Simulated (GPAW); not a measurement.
A computed Ti K-edge spectrum of one site in a crystal of Ag and Ti, with its zero at a photon energy of about 4960.5 eV (raw 4983.3 eV, less 22.8 eV of added terms; uncertain by a few eV). Method: GPAW, PBE, excited-electron core hole (neutral cell) in a small cell, dipole transitions, broadening that rises with energy.

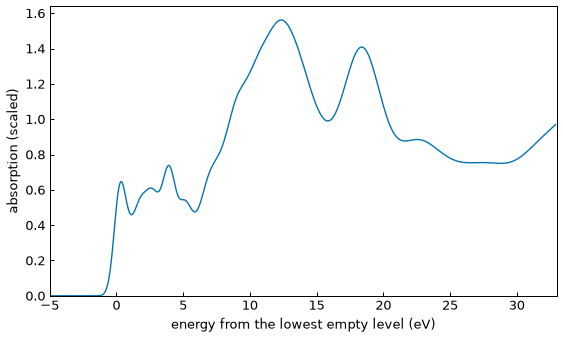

Energy from the lowest empty level; intensity scaled to a mean of 1 over the first 20 eV.

What surroundings does the absorber have?

A K edge sees empty p states. The weak features of the first eV are p character mixed into the empty d bands; the main 4p edge lies above them. It is atom 2 of TiAg (P4/mmm), with 8 Ag at 2.89 Å and 4 Ti at 2.90 Å (cuboctahedral, site symmetry 4/mmm). Its main maxima below 30 eV lie at 0.4 eV (0.65), 3.9 eV (0.74), 12.3 eV (1.56) and 18.4 eV (1.41), with a pre-edge feature at 3.9 eV. A near-edge spectrum doesn't fix the structure by itself; it is matched against candidates. Quadrupole 1s→3d transitions, which feed the pre-edge, are not in the dipole spectrum. The holes are only 5.8 Å apart, so the shape is probably not converged with cell size; no larger cell was run here. The mesh is coarse (0.26 Å⁻¹ between points), so small maxima may be mesh ripples. Lifetime broadening is put in by hand, and intensities beyond about 20 eV depend on it and on the partial waves. The structure is a published determination, not relaxed.

Run times and hardware (GPAW, PBE, TiAg, cutoff 430 eV), all on 2 MPI ranks of Arm Neoverse V1, shared host:

| run | atoms | k-mesh | spectrum's k-mesh | empty bands | core hole | wall time |
| --- | --- | --- | --- | --- | --- | --- |
| SCF | 2 | 9×9×6 | – | – | – | 12 s |
| core-level spectrum | 8 | 6×6×6 | 6×6×6 | 105 | XCH | 13 min |

[Hosts, paths, dates, database ids (printed as entryN), source tags and the programs' standing remarks are cut or masked in the printed files.]

[Lists of maxima count a maximum above −3 eV only where it reaches 4 % of the highest in the window and stands out from its surroundings by 2 % of it (1.5 % where it reaches 55 %); shoulders and weaker maxima are passed over, and of the rest the first, up to two pre-edge ones and the few strongest are named.]
